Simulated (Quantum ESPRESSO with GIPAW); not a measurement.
## Solid-state NMR of ZnO by GIPAW

Aim: the magnetic shielding of every site in ZnO.

Main program and level: Quantum ESPRESSO with GIPAW 8.0dev (patched build); DFT, PBEsol, plane-wave PAW (pslibrary 1.0.0 recipes), scalar-relativistic, GIPAW; a patched development version of the program.

### 1. The starting structure

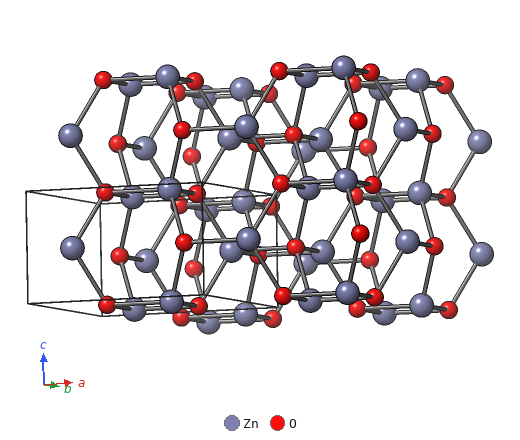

Start, viewed slightly off an axis; zinc blue, oxygen red. 2×2×2 cells are drawn. Some periodic images of atoms are drawn too.

Coordinates:

```cif
data_structure
_symmetry_space_group_name_H-M 'P4_2/mnm'
_symmetry_Int_Tables_number 136
_cell_length_a 5.5176
_cell_length_b 5.5176
_cell_length_c 3.2588
_cell_angle_alpha 90.000
_cell_angle_beta 90.000
_cell_angle_gamma 90.000
_cell_volume 99.21
loop_
_atom_site_label
_atom_site_type_symbol
_atom_site_symmetry_multiplicity
_atom_site_Wyckoff_symbol
_atom_site_fract_x
_atom_site_fract_y
_atom_site_fract_z
_atom_site_occupancy
Zn1 Zn 4 g 0.31803 0.68197 0.00000 1
O1 O 4 f 0.31731 0.31731 0.00000 1
```

The cell is a computed entry of the Materials Project; it need not be the form that is stable at ambient conditions.

A relaxation of the atoms beforehand (Quantum ESPRESSO with GIPAW) moved none by more than 0.003 Å.

### 2. Self-consistent run

GIPAW is a response on top of the ground state, so the wavefunctions come first. Their errors pass straight into the induced current, hence the tight threshold. No empty states are asked for: the response is solved without them. The mesh has a spacing of 0.15 Å⁻¹ at most. The PAW files were made with ld1.x from the pslibrary 1.0.0 recipes, with GIPAW reconstruction switched on.

Contents of scf.in:

```
&control
  calculation = 'scf'
  prefix = 'x'
  outdir = './tmp/'
  pseudo_dir = './'
/
&system
  ibrav = 0
  nat = 8
  ntyp = 2
  ecutwfc = 55
  ecutrho = 330
  nbnd = 36
/
&electrons
  conv_thr = 1.0d-10
  mixing_beta = 0.7
  electron_maxstep = 100
/
ATOMIC_SPECIES
  Zn 65.380 Zn.pbesol-dn-kjpaw_psl.1.0.0-gipaw.UPF
  O 15.999 O.pbesol-n-kjpaw_psl.1.0.0-gipaw.UPF
CELL_PARAMETERS angstrom
  5.51757007 0.00000000 0.00000000
  0.00000000 5.51757007 0.00000000
  0.00000000 0.00000000 3.25877877
ATOMIC_POSITIONS crystal
  Zn 0.31803083 0.68196917 -0.00000000
  Zn 0.68196917 0.31803083 0.00000000
  Zn 0.81803083 0.81803083 0.50000000
  Zn 0.18196917 0.18196917 0.50000000
  O 0.31731267 0.31731267 -0.00000000
  O 0.68268733 0.68268733 0.00000000
  O 0.18268733 0.81731267 0.50000000
  O 0.81731267 0.18268733 0.50000000
K_POINTS automatic
  8 8 13 0 0 0
```

Started as:

```sh
> mpirun -np 4 pw.x -nk 4 -in scf.in > scf.out
```

The log of the run:

```text
using ibrav=0 with symmetry is DISCOURAGED, use correct ibrav instead

     bravais-lattice index     =            0
     lattice parameter (alat)  =      10.4267  a.u.
     unit-cell volume          =     669.4948 (a.u.)^3
     number of atoms/cell      =            8
     number of atomic types    =            2
     number of electrons       =        72.00
     number of Kohn-Sham states=           36
     kinetic-energy cutoff     =      55.0000  Ry
     charge density cutoff     =     330.0000  Ry
     scf convergence threshold =      1.0E-10
     mixing beta               =       0.7000
     number of iterations used =            8  plain     mixing
     Exchange-correlation= SLA-PW-PSX-PSC
                           (   1   4  10   8   0   0   0)
[...]
Zn               12.00    65.38000     Zn( 1.00)
     O                 6.00    15.99900     O ( 1.00)

     16 Sym. Ops., with inversion, found ( 8 have fractional translation)
[...]
number of k points=   105

     Number of k-points >= 100: set verbosity='high' to print them.

     Dense  grid:    67711 G-vectors     FFT dimensions: (  64,  64,  36)

     Smooth grid:    36921 G-vectors     FFT dimensions: (  50,  50,  30)

     Check: negative core charge=   -0.000002

     Initial potential from superposition of free atoms

     starting charge      71.9860, renormalised to      72.0000
     Starting wfcs are   52 randomized atomic wfcs

     Self-consistent Calculation

     iteration #  1     ecut=    55.00 Ry     beta= 0.70
     Davidson diagonalization with overlap
     ethr =  1.00E-02,  avg # of iterations =  2.0

     total energy              =   -1127.88215513 Ry
     estimated scf accuracy    <       1.29378272 Ry

     iteration #  2     ecut=    55.00 Ry     beta= 0.70
     Davidson diagonalization with overlap
     ethr =  1.80E-03,  avg # of iterations =  6.1

     total energy              =   -1128.39138905 Ry
     estimated scf accuracy    <       1.33614856 Ry

     iteration #  3     ecut=    55.00 Ry     beta= 0.70
     Davidson diagonalization with overlap
     ethr =  1.80E-03,  avg # of iterations =  2.0

     total energy              =   -1128.28962582 Ry
     estimated scf accuracy    <       0.28467733 Ry

[...]
c_bands:  1 eigenvalues not converged
     c_bands:  1 eigenvalues not converged
     c_bands: 2 eigenvalues not converged on the other pools
[...]
total energy              =   -1128.60994417 Ry
[...]
iteration # 39     ecut=    55.00 Ry     beta= 0.70
     Davidson diagonalization with overlap
     ethr =  2.30E-10,  avg # of iterations =  1.6

     total energy              =   -1128.60994414 Ry
     estimated scf accuracy    <       0.00000010 Ry

     iteration # 40     ecut=    55.00 Ry     beta= 0.70
     Davidson diagonalization with overlap
     ethr =  1.33E-10,  avg # of iterations =  4.5

     The search for the lowest empty level did not converge at 1 k points, so a gap is not shown: raise nbnd to see it

     End of self-consistent calculation
     [one-electron energies left out]

!    total energy              =   -1128.60994418 Ry
     total all-electron energy =    -14957.618640 Ry
     estimated scf accuracy    <          8.1E-11 Ry

     The total energy is the sum of the following terms:
     one-electron contribution =    -324.40586627 Ry
     hartree contribution      =     243.71242840 Ry
     xc contribution           =    -216.49294207 Ry
     ewald contribution        =    -422.49043532 Ry
     one-center paw contrib.   =    -408.93312891 Ry

     convergence has been achieved in  40 iterations
[...]
JOB DONE.
```

It took 6.9 min on 4 MPI ranks of Arm Neoverse V1, shared host; peak memory 0.9 GiB; 28 min of CPU time.

It converged in 40 cycles to an estimated accuracy of 8e-11 Ry, on 105 irreducible k-points.

### 3. Magnetic response

The job finds the current that a weak uniform field induces (applied as a long wave, q_gipaw) and the field that this current makes at each nucleus. On atoms with p or d valence electrons much of the paramagnetic part arises close to the nucleus, where the PAW partial waves rebuild the true states. pawproj makes the reconstruction use the PAW data sets' own projectors.

Contents of nmr.in:

```
&inputgipaw
  job = 'nmr'
  prefix = 'x'
  tmp_dir = './tmp/'
  restart_mode = 'from_scratch'
  verbosity = 'low'
  q_gipaw = 0.01
  spline_ps = .true.
  conv_threshold = 1.0d-11
  use_nmr_macroscopic_shape = .false.
  pawproj(1) = .true.
  pawproj(2) = .true.
/
```

Started as:

```sh
> mpirun -np 4 gipaw.x -in nmr.in > nmr.out
```

The log of the run:

```text
[banner, memory and clock lines left out]
[a note of our patched build left out]

     Parallelizing q-star over 1 images

     IMPORTANT: XC functional enforced from input :
     Exchange-correlation= PBESOL
                           (   1   4  10   8   0   0   0)
     Any further DFT definition will be discarded
     Please, verify this is what you really want

     Check: negative core charge=   -0.000002
[...]
alpha_pv=     36.1596 eV

     spline_ps is .false., expect some extrapolation errors

     q-space interpolation up to    66.00 Rydberg

     GIPAW job: nmr
     NMR macroscopic correction: no
[...]
Computing the magnetic susceptibility     isolve=0    ethr=  0.1000E-10
     Starting from scratch
     k-point #    1 of   105      pool #  1    cpu time:       1.1
[...]
End of magnetic susceptibility calculation

     f-sum rule (1st term):
           -45.1570          0.0000          0.0000
             0.0000        -45.1570          0.0000
             0.0000          0.0000        -45.1857

     f-sum rule (2nd term):
            -0.8028          0.0000          0.0000
             0.0000         -0.8028          0.0000
             0.0000          0.0000         -0.7802

     f-sum rule (should be   -45.9558):
           -45.9598          0.0000          0.0000
             0.0000        -45.9598          0.0000
             0.0000          0.0000        -45.9659

[... susceptibilities left out ...]
     Contributions to the NMR chemical shifts: -------------------------------

     Macroscopic shape contribution in ppm:                    0.00
             0.0000          0.0000          0.0000
             0.0000          0.0000          0.0000
             0.0000          0.0000          0.0000

     Core contribution in ppm:

     Atom  1  Zn  pos: (  0.318031  0.681969  0.000000)  core sigma:        2274.59
     Atom  2  Zn  pos: (  0.681969  0.318031  0.000000)  core sigma:        2274.59
     Atom  3  Zn  pos: (  0.818031  0.818031  0.295309)  core sigma:        2274.59
     Atom  4  Zn  pos: (  0.181969  0.181969  0.295309)  core sigma:        2274.59
     Atom  5  O   pos: (  0.317313  0.317313  0.000000)  core sigma:         270.50
     Atom  6  O   pos: (  0.682687  0.682687  0.000000)  core sigma:         270.50
     Atom  7  O   pos: (  0.182687  0.817313  0.295309)  core sigma:         270.50
     Atom  8  O   pos: (  0.817313  0.182687  0.295309)  core sigma:         270.50

     Bare contribution in ppm:

     Atom  1  Zn  pos: (  0.318031  0.681969  0.000000)  bare sigma:          32.78
[...]
Atom  2  Zn  pos: (  0.681969  0.318031  0.000000)  bare sigma:          32.78
[...]
Atom  3  Zn  pos: (  0.818031  0.818031  0.295309)  bare sigma:          32.78
[...]
Atom  4  Zn  pos: (  0.181969  0.181969  0.295309)  bare sigma:          32.78
[...]
Atom  5  O   pos: (  0.317313  0.317313  0.000000)  bare sigma:          60.90
[...]
Atom  6  O   pos: (  0.682687  0.682687  0.000000)  bare sigma:          60.90
[...]
Atom  7  O   pos: (  0.182687  0.817313  0.295309)  bare sigma:          60.90
[...]
Atom  8  O   pos: (  0.817313  0.182687  0.295309)  bare sigma:          60.90
[...]
Diamagnetic contribution in ppm:

     Atom  1  Zn  pos: (  0.318031  0.681969  0.000000)  dia sigma:         214.12
[...]
Atom  2  Zn  pos: (  0.681969  0.318031  0.000000)  dia sigma:         214.12
[...]
Atom  3  Zn  pos: (  0.818031  0.818031  0.295309)  dia sigma:         214.12
[...]
Atom  4  Zn  pos: (  0.181969  0.181969  0.295309)  dia sigma:         214.12
[...]
Atom  5  O   pos: (  0.317313  0.317313  0.000000)  dia sigma:          17.30
[...]
Atom  6  O   pos: (  0.682687  0.682687  0.000000)  dia sigma:          17.30
[...]
Atom  7  O   pos: (  0.182687  0.817313  0.295309)  dia sigma:          17.30
[...]
Atom  8  O   pos: (  0.817313  0.182687  0.295309)  dia sigma:          17.30
[...]
Paramagnetic contribution in ppm:

     Atom  1  Zn  pos: (  0.318031  0.681969  0.000000)  para sigma:         722.90
[...]
Atom  2  Zn  pos: (  0.681969  0.318031  0.000000)  para sigma:         722.90
[...]
Atom  3  Zn  pos: (  0.818031  0.818031  0.295309)  para sigma:         722.90
[...]
Atom  4  Zn  pos: (  0.181969  0.181969  0.295309)  para sigma:         722.90
[...]
Atom  5  O   pos: (  0.317313  0.317313  0.000000)  para sigma:         103.99
[...]
Atom  6  O   pos: (  0.682687  0.682687  0.000000)  para sigma:         103.99
[...]
Atom  7  O   pos: (  0.182687  0.817313  0.295309)  para sigma:         103.99
[...]
Atom  8  O   pos: (  0.817313  0.182687  0.295309)  para sigma:         103.99
[...]
Paramagnetic US occ-occ contribution in ppm:

     Atom  1  Zn  pos: (  0.318031  0.681969  0.000000)  para_oo sigma:          -3.65
[...]
Atom  2  Zn  pos: (  0.681969  0.318031  0.000000)  para_oo sigma:          -3.65
[...]
Atom  3  Zn  pos: (  0.818031  0.818031  0.295309)  para_oo sigma:          -3.65
[...]
Atom  4  Zn  pos: (  0.181969  0.181969  0.295309)  para_oo sigma:          -3.65
[...]
Atom  5  O   pos: (  0.317313  0.317313  0.000000)  para_oo sigma:          -2.40
[...]
Atom  6  O   pos: (  0.682687  0.682687  0.000000)  para_oo sigma:          -2.40
[...]
Atom  7  O   pos: (  0.182687  0.817313  0.295309)  para_oo sigma:          -2.40
[...]
Atom  8  O   pos: (  0.817313  0.182687  0.295309)  para_oo sigma:          -2.40
[...]
Paramagnetic US L_R Q_R contribution in ppm:

     Atom  1  Zn  pos: (  0.318031  0.681969  0.000000)  para_lq sigma:       -1825.09
[...]
Atom  2  Zn  pos: (  0.681969  0.318031  0.000000)  para_lq sigma:       -1825.09
[...]
Atom  3  Zn  pos: (  0.818031  0.818031  0.295309)  para_lq sigma:       -1825.09
[...]
Atom  4  Zn  pos: (  0.181969  0.181969  0.295309)  para_lq sigma:       -1825.09
[...]
Atom  5  O   pos: (  0.317313  0.317313  0.000000)  para_lq sigma:        -219.49
[...]
Atom  6  O   pos: (  0.682687  0.682687  0.000000)  para_lq sigma:        -219.49
[...]
Atom  7  O   pos: (  0.182687  0.817313  0.295309)  para_lq sigma:        -219.49
[...]
Atom  8  O   pos: (  0.817313  0.182687  0.295309)  para_lq sigma:        -219.49
[...]
Total NMR chemical shifts in ppm: ---------------------------------------
     (adopting the Simpson convention for anisotropy and asymmetry)-----------

     Atom  1  Zn  pos: (  0.318031  0.681969  0.000000)  Total sigma:        1415.64
          1361.4928        -92.7490         -0.0000
           -92.7490       1361.4928         -0.0000
            -0.0000         -0.0000       1523.9480

     Zn      1    anisotropy:   -220.35    eta:    0.4745
[...]
Atom  2  Zn  pos: (  0.681969  0.318031  0.000000)  Total sigma:        1415.64
[... its tensor is left out ...]
     Atom  3  Zn  pos: (  0.818031  0.818031  0.295309)  Total sigma:        1415.64
[... its tensor is left out ...]
     Atom  4  Zn  pos: (  0.181969  0.181969  0.295309)  Total sigma:        1415.64
[... its tensor is left out ...]
     Atom  5  O   pos: (  0.317313  0.317313  0.000000)  Total sigma:         230.80
           242.1055         -4.3690          0.0000
            -4.3690        242.1055          0.0000
            -0.0000          0.0000        208.1967

     O       5    anisotropy:    -33.91    eta:    0.3865
[...]
Atom  6  O   pos: (  0.682687  0.682687  0.000000)  Total sigma:         230.80
[... its tensor is left out ...]
     Atom  7  O   pos: (  0.182687  0.817313  0.295309)  Total sigma:         230.80
[... its tensor is left out ...]
     Atom  8  O   pos: (  0.817313  0.182687  0.295309)  Total sigma:         230.80
[... its tensor is left out ...]
```

The job ended after 62 min (4 MPI ranks; peak memory 0.41 GiB).

The f-sum rule is met to 0.010 of 46.0 (0.02 %). Converged shieldings require that this miss be small, but a small miss does not prove them.

From the symmetric part of each tensor, with principal values σ11 ≤ σ22 ≤ σ33: σ_iso is their mean, the span is σ33 − σ11 and the skew 3(σ_iso − σ22)/span. (gipaw.x prints an anisotropy in another convention.)

```csv
site,atom no.,atoms in cell,σ_iso (ppm),span (ppm),skew
Zn,1,4,1416,255,-0.45
O,5,4,230.8,38.3,-0.54
```

The macroscopic shape term is switched off. For a spherical sample the valence susceptibility of this run would add about 13 ppm to every site, a rough estimate, since the susceptibility converges slowly and lacks part of the PAW terms. Differences within the crystal don't depend on it, but shieldings of different compounds can't be compared to better than a few ppm without it.

In this run the largest span is that of Zn (site symmetry m2m), with principal values 1269, 1454 and 1524 ppm.

17O and 67Zn also have a quadrupolar coupling here. It is not given: on PAW files the efg job of this gipaw.x leaves out the augmentation charge of neighbouring atoms and can miss by tens of per cent.

### 4. From shieldings to shifts

Covalently bonded atoms count as neighbours within 1.18 times the sum of their radii. Otherwise a cation's neighbours lie within 1.2 times its shortest bond (1.3 for large cations, each anion's radius taken off where they differ), and an anion's are the cations that count it.

```csv
site,atom no.,atoms in cell,surroundings,bonds (Å),σ_iso (ppm)
Zn,1,4,ZnO4,1.94 to 2.01,1416
O,5,4,bound to Zn4,1.94 to 2.01,230.8
```

### 5. Summary of results

```json
{
  "17O shielding without shape term": "230.8 ppm",
  "67Zn shielding without shape term": "1416 ppm"
}
```

What this shows: 17O has one site (bound to Zn4), with isotropic shielding 230.8 ppm (shape term left out). A shift needs a reference, δ = σ_ref − σ, fixed on measured compounds; for 17O of this kind at this level too few were at hand, or they scattered too widely about a line, so none is given. No sound run at another cutoff or mesh is at hand, so convergence rests on the f-sum rule and on experience with these files. This build of gipaw.x prints that it is not audited and that its numbers are no references by themselves. It also reports spline_ps as false although the input sets it; why was not traced. pw.x warned of eigenvalues not converged in some cycles of 1 ground-state run, which then met the threshold.

[Banner, clock, file and message-heading lines were taken out of the pw.x and gipaw.x logs.]

[Logs are printed without paths, hosts, clocks, repeated set-up lines and the standing remarks that a program may print on its own settings, such as how far it seeks lower states.]

[Hosts, paths, dates, database ids (printed as entryN), source tags and the programs' standing remarks are cut or masked in the printed files.]

[Where no reference line passes its bar on scatter, no shift is given, so a measured shift of this compound may stand uncompared.]
